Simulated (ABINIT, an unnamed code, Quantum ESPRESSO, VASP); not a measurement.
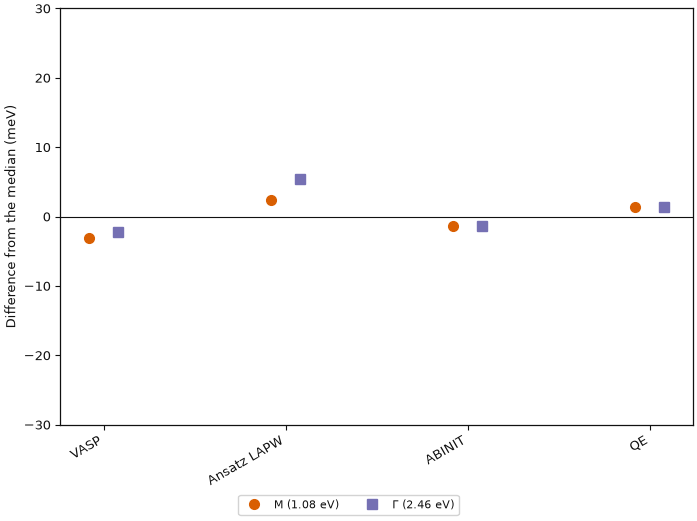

Lowest conduction level at each named k point, counted from the valence-band top at Γ, for BP, space group P1, 4 atoms in the cell, atoms moved at random, drawn with an rms of 0.05 Å; a = 3.19 Å, b = 3.19 Å, c = 5.29 Å, α = 90.00°, β = 90.00°, γ = 120.00°. Four programs ran PBE (no spin polarisation, no spin-orbit coupling) on the same cell and 10×10×5 k mesh. The plot shows each result less the median of the plane-wave and all-electron runs, which the legend gives. In reduced coordinates of the cell that was run, M is (0.5, 0, 0). The smallest gap over all k points computed is less than these values: 0.99 eV in Quantum ESPRESSO, from the valence top at Γ to the conduction bottom at a point off the named ones.

Q: What spread should one expect between these programs?

A: The plane-wave and all-electron programs (Quantum ESPRESSO, unnamed-code LAPW, VASP and ABINIT) agree within 8 meV at these points.

| program | kind | valence electrons | M (eV) | Γ (eV) |
| --- | --- | --- | --- | --- |
| VASP | plane waves | 16 | 1.073 | 2.459 |
| unnamed-code LAPW | all-electron | – | 1.078 | 2.466 |
| ABINIT | plane waves | 16 | 1.074 | 2.459 |
| Quantum ESPRESSO | plane waves | 16 | 1.077 | 2.462 |

Settings. VASP PAW PBE potentials, release 64 (P, B), 520 eV cutoff, Fermi-Dirac smearing of 0.05 eV (VASP). all-electron LAPW, Fermi-Dirac smearing of 0.05 eV (unnamed code). JTH PAW PBE v2.0, 544 eV cutoff, Fermi-Dirac smearing of 0.05 eV (ABINIT 10.8.3 (patched build)). SSSP 1.3 efficiency PBE, 748 eV cutoff, Fermi-Dirac smearing of 0.05 eV (Quantum ESPRESSO 7.5).

LDA, GGA and most meta-GGA functionals understate gaps. The cell comes from a database of computed structures, and whether it is the stable form of this composition wasn't checked.

Time and hardware:

- Quantum ESPRESSO: 1 thread of an Arm Neoverse V1, started by `OMP_NUM_THREADS=1 pw.x -in pw.in > pw.out`.
- unnamed code: 18 s of wall time on 2 threads of an AMD EPYC 9B45 (Zen 5), started by `dft run input.yaml --threads 2 --pin off --max-ram 6144MiB --backend cpu --events-out ev --progress --plain --runs-dir out`.
- VASP: 1 core of an Intel Xeon Platinum 8488C (Sapphire Rapids), started by `mpirun -np 1 vasp_std > vasp.out`.
- ABINIT: 1 thread of an Arm Neoverse V2, started by `abinit run.abi > log 2>&1`.

Timed once on a shared host, so it is rough. A time includes anything else that the run computed. The unnamed code was a development build.
